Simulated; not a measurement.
# Geometry relaxation, with input and output: CHFISi (charge +1)

The run: geometry relaxation of CHFISi, charge +1. Method and program: RKS PBE-D4/def2-SVP.

Figures and captions count atoms from 1; the log counts them from 0 in places.

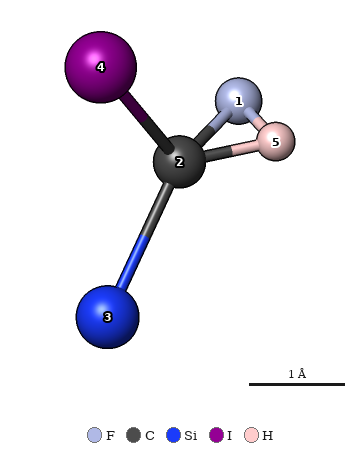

Fig. 1: The input geometry (ball-and-stick view, seen at a tilt; atoms are numbered from 1 in the order of the input).

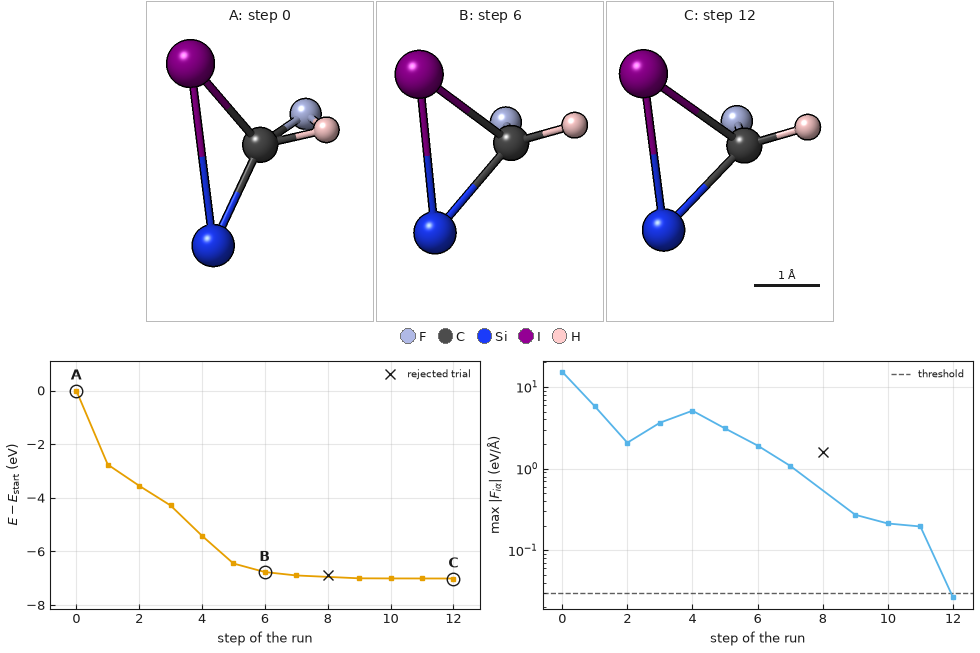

Fig. 2: Frames of the relaxation (ball-and-stick view, seen at a tilt) above the curves, on which the letters mark them (the first geometry is step 0 here and step 1 in the log).

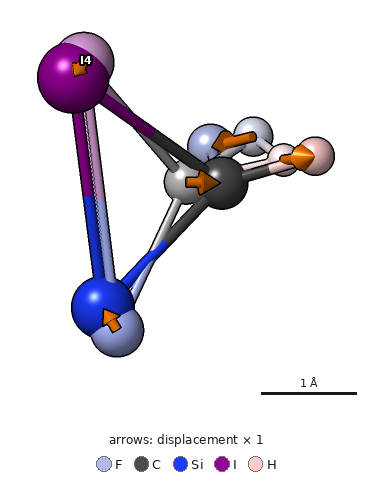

Fig. 3: Start (faint) and end (solid) with the displacements as orange arrows, at true length (ball-and-stick view, seen at a tilt). The two geometries are laid on each other by the best rigid fit. After 12 geometry steps the energy has fallen by 7.008 eV. The largest force component goes from 15 to 0.027 eV/Å. The line search rejected the trial step at point 8 (counted from 0) and went back. The largest move after the best rigid fit is that of F1, 0.63 Å. By element the largest moves are F 0.63 Å, H 0.59 Å, C 0.39 Å, Si 0.28 Å, I 0.21 Å. Among the contacts that change: F1–H5 0.874 → 2.022 Å, Si3–I4 2.902 → 2.542 Å, C2–I4 2.079 → 2.401 Å, C2–Si3 1.845 → 1.954 Å. Bonds break: F1–H5 (0.87 → 2.02 Å). Among the angles that change: F1–C2–H5 43.3° → 112.6°, Si3–C2–I4 95.2° → 70.6°, F1–C2–Si3 143.8° → 119.6°. (Atoms are counted from 1 in the order of the input.)

The input that produced these results follows, with the program's output.

**The input**
```yaml
crystal:
  periodic: [false, false, false]
  atoms:
    - {symbol: F, position_ang: [0.231050, -1.493098, 1.009875]}
    - {symbol: C, position_ang: [-0.069751, -0.451944, 0.374294]}
    - {symbol: Si, position_ang: [0.104056, 1.384449, 0.356534]}
    - {symbol: I, position_ang: [-1.504420, -0.521143, -1.128507]}
    - {symbol: H, position_ang: [0.697744, -1.182256, 0.339688]}
basis:
  gaussian: {orbitals: def2-SVP}
total_charge: 1
hamiltonian: {xc: pbe, dispersion: d4}
relax: {f_tol: 0.03, max_steps: 250}
```

Launch command:
```bash
dft run in.yaml --threads 2 --pin off --events-out ev --progress --plain --max-ram 4352MiB
```

**What the program printed**
```
Functional definition: PBE
  name "PBE"
  cite "Perdew, Burke & Ernzerhof, Phys. Rev. Lett. 77, 3865 (1996) doi:10.1103/PhysRevLett.77.3865"
  parent pbe
  parameter kappa = 0.804
  parameter beta = 0.06672455060314922
  exchange = pbe_x(kappa = kappa, mu = beta*pi^2/3)
  correlation = pbe_c(beta = beta)
876 factors; their error is unknown
mean field evaluation 1: about -19698.8693 eV, gradient 9.0e1 eV
mean field evaluation 2: about -19504.4156 eV, gradient 2.3e2 eV
mean field evaluation 4: about -19714.4199 eV, gradient 4.1e1 eV
mean field evaluation 8: about -19718.6735 eV, gradient 6.5e-1 eV
mean field evaluation 16: about -19718.6233 eV, gradient 8.1e-4 eV
mean field -19718.62328063 eV, -724.6460398002 hartree, gradient 2.3e-5 eV, S^2 0.000000; 0 other end points of the search recorded, 0 dependent functions left out
the calculation of the forces begins
reference -19718.62330669 eV, -724.6460407578 hartree; 27, 27 occupied and 50, 50 virtual orbitals, 876 factors
relax step   1: F+E_penalty+E_count = -19718.76260174 eV  Δ(F+E_penalty+E_count) = +0.000e0 eV  max|allowed force component| = 1.532e1 eV/Å  Δτ_max = 0.0000 Å  (30 SCF iters, accepted)
these checks for a lower state are left out or cut short: starts, cluster_reference, orbital_swaps, neighbouring_geometries, increment
876 factors; their error is unknown
mean field -19721.38351014 eV, -724.7474763637 hartree, gradient 1.7e-5 eV, S^2 0.000000; 0 other end points of the search recorded, 0 dependent functions left out
[... from here on the field's lines of each further geometry are left out, up to the last ...]
relax step   2: F+E_penalty+E_count = -19721.52108822 eV  Δ(F+E_penalty+E_count) = -2.758e0 eV  max|allowed force component| = 5.796e0 eV/Å  Δτ_max = 0.1409 Å  (36 SCF iters, accepted)
relax step   3: F+E_penalty+E_count = -19722.31121611 eV  Δ(F+E_penalty+E_count) = -7.901e-1 eV  max|allowed force component| = 2.075e0 eV/Å  Δτ_max = 0.1949 Å  (35 SCF iters, accepted)
relax step   4: F+E_penalty+E_count = -19723.04731782 eV  Δ(F+E_penalty+E_count) = -7.361e-1 eV  max|allowed force component| = 3.644e0 eV/Å  Δτ_max = 0.1947 Å  (37 SCF iters, accepted)
relax step   5: F+E_penalty+E_count = -19724.17641695 eV  Δ(F+E_penalty+E_count) = -1.129e0 eV  max|allowed force component| = 5.115e0 eV/Å  Δτ_max = 0.1949 Å  (36 SCF iters, accepted)
relax step   6: F+E_penalty+E_count = -19725.21043227 eV  Δ(F+E_penalty+E_count) = -1.034e0 eV  max|allowed force component| = 3.103e0 eV/Å  Δτ_max = 0.1951 Å  (36 SCF iters, accepted)
relax step   7: F+E_penalty+E_count = -19725.52934150 eV  Δ(F+E_penalty+E_count) = -3.189e-1 eV  max|allowed force component| = 1.916e0 eV/Å  Δτ_max = 0.1895 Å  (36 SCF iters, accepted)
relax step   8: F+E_penalty+E_count = -19725.65657371 eV  Δ(F+E_penalty+E_count) = -1.272e-1 eV  max|allowed force component| = 1.082e0 eV/Å  Δτ_max = 0.1952 Å  (36 SCF iters, accepted)
relax step   9: F+E_penalty+E_count = -19725.64616963 eV  Δ(F+E_penalty+E_count) = +1.040e-2 eV  max|allowed force component| = 1.590e0 eV/Å  Δτ_max = 0.2000 Å  (36 SCF iters, rejected (line search))
relax step  10: F+E_penalty+E_count = -19725.76334129 eV  Δ(F+E_penalty+E_count) = -1.068e-1 eV  max|allowed force component| = 2.723e-1 eV/Å  Δτ_max = 0.0981 Å  (30 SCF iters, accepted)
relax step  11: F+E_penalty+E_count = -19725.76758665 eV  Δ(F+E_penalty+E_count) = -4.245e-3 eV  max|allowed force component| = 2.132e-1 eV/Å  Δτ_max = 0.0397 Å  (31 SCF iters, accepted)
relax step  12: F+E_penalty+E_count = -19725.76927686 eV  Δ(F+E_penalty+E_count) = -1.690e-3 eV  max|allowed force component| = 1.960e-1 eV/Å  Δτ_max = 0.0229 Å  (31 SCF iters, accepted)
the calculation of the forces begins
reference -19725.62983783 eV, -724.9035260282 hartree; 27, 27 occupied and 50, 50 virtual orbitals, 876 factors
relax step  13: F+E_penalty+E_count = -19725.77053214 eV  Δ(F+E_penalty+E_count) = -1.255e-3 eV  max|allowed force component| = 2.665e-2 eV/Å  Δτ_max = 0.0119 Å  (31 SCF iters, accepted)
876 factors; their error is unknown
mean field evaluation 128: about -19725.6298 eV, gradient 5.2e-2 eV
mean field -19725.62981130 eV, -724.9035250532 hartree, gradient 5.9e-6 eV, S^2 0.000000; 1 other end points of the search recorded, 0 dependent functions left out
the calculation of the forces begins
reference -19725.62983783 eV, -724.9035260282 hartree; 27, 27 occupied and 50, 50 virtual orbitals, 876 factors
Total energy: -19725.77055867 eV, -724.9086974235 hartree
Atom 0 at    -0.140158    -1.353786     1.481385 Å, force    -0.004913     0.001851     0.012698 eV/Å
Atom 1 at     0.253023    -0.658214     0.441630 Å, force     0.009848     0.026647    -0.015960 eV/Å
Atom 2 at    -0.165052     1.248385     0.341348 Å, force     0.008864    -0.022631     0.014362 eV/Å
Atom 3 at    -1.511832    -0.310167    -1.148357 Å, force    -0.010665    -0.005545    -0.012783 eV/Å
Atom 4 at     1.022699    -1.190210    -0.164121 Å, force    -0.003133    -0.000322     0.001683 eV/Å
Dipole moment:     0.565663     0.388185     0.234679 e Å
```

**Trajectory as extended XYZ (Å, eV, eV/Å), 13 frames, from step=1 to step=13**
```
5
Properties=species:S:1:pos:R:3:forces:R:3 step=1 energy=-19718.76260
F     0.2311   -1.4931    1.0099   -4.7838 -12.9392  15.3173
C    -0.0698   -0.4519    0.3743   -6.6594  14.1024  -4.0401
Si    0.1041    1.3844    0.3565   -0.1329  -1.1339  -0.0190
I    -1.5044   -0.5211   -1.1285   -0.9974   0.1204  -0.9364
H     0.6977   -1.1823    0.3397   12.5735  -0.1497 -10.3218
5
Properties=species:S:1:pos:R:3:forces:R:3 step=2 energy=-19721.52109
F     0.2121   -1.5564    1.0972   -2.6469  -4.5669   5.7965
C    -0.0599   -0.4276    0.3470   -2.0243   4.2204  -1.9605
Si    0.0662    1.3822    0.3327   -0.1516  -0.3899  -0.0721
I    -1.5939   -0.4509   -1.1855    0.1696   0.1252   0.1579
H     0.8340   -1.2112    0.3605    4.6533   0.6112  -3.9218
5
Properties=species:S:1:pos:R:3:forces:R:3 step=3 energy=-19722.31122
F     0.0957   -1.6202    1.1189   -1.6367  -0.8849   1.9565
C     0.0138   -0.4269    0.2372    0.6753  -0.9348   0.1922
Si   -0.0082    1.3749    0.2913   -0.2155   0.4652   0.0147
I    -1.6505   -0.3740   -1.1438    0.3451   0.1274  -0.0884
H     1.0079   -1.2177    0.4483    0.8317   1.2272  -2.0750
5
Properties=species:S:1:pos:R:3:forces:R:3 step=4 energy=-19723.04732
F     0.0972   -1.5920    1.2959   -2.0808   0.6870   0.9787
C     0.0089   -0.4626    0.2849    3.2849  -3.6436   1.3642
Si   -0.0935    1.3637    0.2852   -0.1345   0.6100   0.1274
I    -1.5531   -0.3111   -1.1729   -0.3804  -0.1079  -0.3298
H     0.9992   -1.2620    0.2589   -0.6892   2.4545  -2.1404
5
Properties=species:S:1:pos:R:3:forces:R:3 step=5 energy=-19724.17642
F    -0.0047   -1.5622    1.4399   -1.5180   2.4649  -1.1629
C     0.0703   -0.5214    0.3135    3.7113  -5.1145   2.6610
Si   -0.1525    1.3439    0.2868    0.0489   0.5890   0.3942
I    -1.4718   -0.2891   -1.1550   -0.9042  -0.3137  -0.6990
H     1.0174   -1.2353    0.0667   -1.3381   2.3743  -1.1933
5
Properties=species:S:1:pos:R:3:forces:R:3 step=6 energy=-19725.21043
F    -0.1357   -1.4849    1.5238    0.1161   2.5681  -2.8366
C     0.1566   -0.6142    0.3549    0.8980  -2.7309   3.1029
Si   -0.1532    1.3079    0.3115    0.1806  -0.0325   0.4513
I    -1.4378   -0.3151   -1.1264   -0.7514  -0.3375  -0.5613
H     1.0288   -1.1577   -0.1119   -0.4433   0.5327  -0.1562
5
Properties=species:S:1:pos:R:3:forces:R:3 step=7 energy=-19725.52934
F    -0.1663   -1.3522    1.5657    0.4482   0.4113  -1.4354
C     0.1863   -0.6749    0.4566    1.2946  -0.4631  -0.3227
Si   -0.1261    1.2687    0.3587   -0.0162  -0.3361   0.0415
I    -1.4195   -0.3616   -1.1335   -0.6512   0.1265  -0.1997
H     0.9842   -1.1440   -0.2956   -1.0754   0.2614   1.9163
5
Properties=species:S:1:pos:R:3:forces:R:3 step=8 energy=-19725.65657
F    -0.2349   -1.3526    1.4692    0.7271   0.2098  -0.8788
C     0.2244   -0.6855    0.3995    0.3083   0.0933   0.3723
Si   -0.1036    1.2440    0.3363   -0.2035  -0.2295  -0.0563
I    -1.5550   -0.3447   -1.0884    0.2503   0.0854  -0.0366
H     1.1278   -1.1252   -0.1647   -1.0823  -0.1590   0.5994
5
Properties=species:S:1:pos:R:3:forces:R:3 step=9 energy=-19725.64617 accepted=F
F    -0.1292   -1.3678    1.4287   -0.5244  -0.3144   1.5897
C     0.2655   -0.6001    0.4734    0.6015  -1.1472  -1.2876
Si   -0.1640    1.2665    0.3456   -0.0995   0.4563  -0.0067
I    -1.4636   -0.3458   -1.1282   -0.3191   0.2864  -0.2612
H     0.9500   -1.2168   -0.1677    0.3415   0.7190  -0.0341
5
Properties=species:S:1:pos:R:3:forces:R:3 step=10 energy=-19725.76334
F    -0.1491   -1.3638    1.4740   -0.0070   0.1538  -0.1894
C     0.2318   -0.6596    0.4246    0.2262  -0.1698   0.2723
Si   -0.1485    1.2487    0.3363   -0.0502   0.0086   0.0149
I    -1.5192   -0.3164   -1.1356   -0.0031  -0.0191  -0.0428
H     1.0437   -1.1729   -0.1475   -0.1659   0.0265  -0.0550
5
Properties=species:S:1:pos:R:3:forces:R:3 step=11 energy=-19725.76759
F    -0.1464   -1.3617    1.4761    0.0423   0.0612   0.0699
C     0.2554   -0.6500    0.4509    0.0330  -0.2132  -0.1793
Si   -0.1592    1.2532    0.3384   -0.0239   0.0057   0.0180
I    -1.5060   -0.3191   -1.1425   -0.0252   0.0611  -0.0272
H     1.0149   -1.1865   -0.1711   -0.0262   0.0852   0.1186
5
Properties=species:S:1:pos:R:3:forces:R:3 step=12 energy=-19725.76928
F    -0.1320   -1.3488    1.4885   -0.0562  -0.0642   0.0219
C     0.2518   -0.6634    0.4407    0.0520   0.1960  -0.0198
Si   -0.1726    1.2472    0.3427    0.0638  -0.0494   0.0380
I    -1.5078   -0.3035   -1.1536   -0.0587  -0.0623  -0.0334
H     1.0193   -1.1955   -0.1664   -0.0009  -0.0200  -0.0067
5
Properties=species:S:1:pos:R:3:forces:R:3 step=13 energy=-19725.77053
F    -0.1402   -1.3538    1.4814   -0.0049   0.0019   0.0127
C     0.2530   -0.6582    0.4416    0.0098   0.0266  -0.0160
Si   -0.1651    1.2484    0.3413    0.0089  -0.0226   0.0144
I    -1.5118   -0.3102   -1.1484   -0.0107  -0.0055  -0.0128
H     1.0227   -1.1902   -0.1641   -0.0031  -0.0003   0.0017
```

**Summary**

- outcome: converged
- total energy: −19725.7706 eV
- mean-field energy: −19725.6298 eV
- dispersion energy: −0.1407 eV
- SCF solution under orbital rotations: stable
- largest force (length of the vector) at the end: 0.033 eV/Å
- hardware: 2 threads of Arm Neoverse V2, 23 GiB of memory available, shared host
- wall time: 19 s (CPU time 36 s)
- peak memory: 0.14 GiB
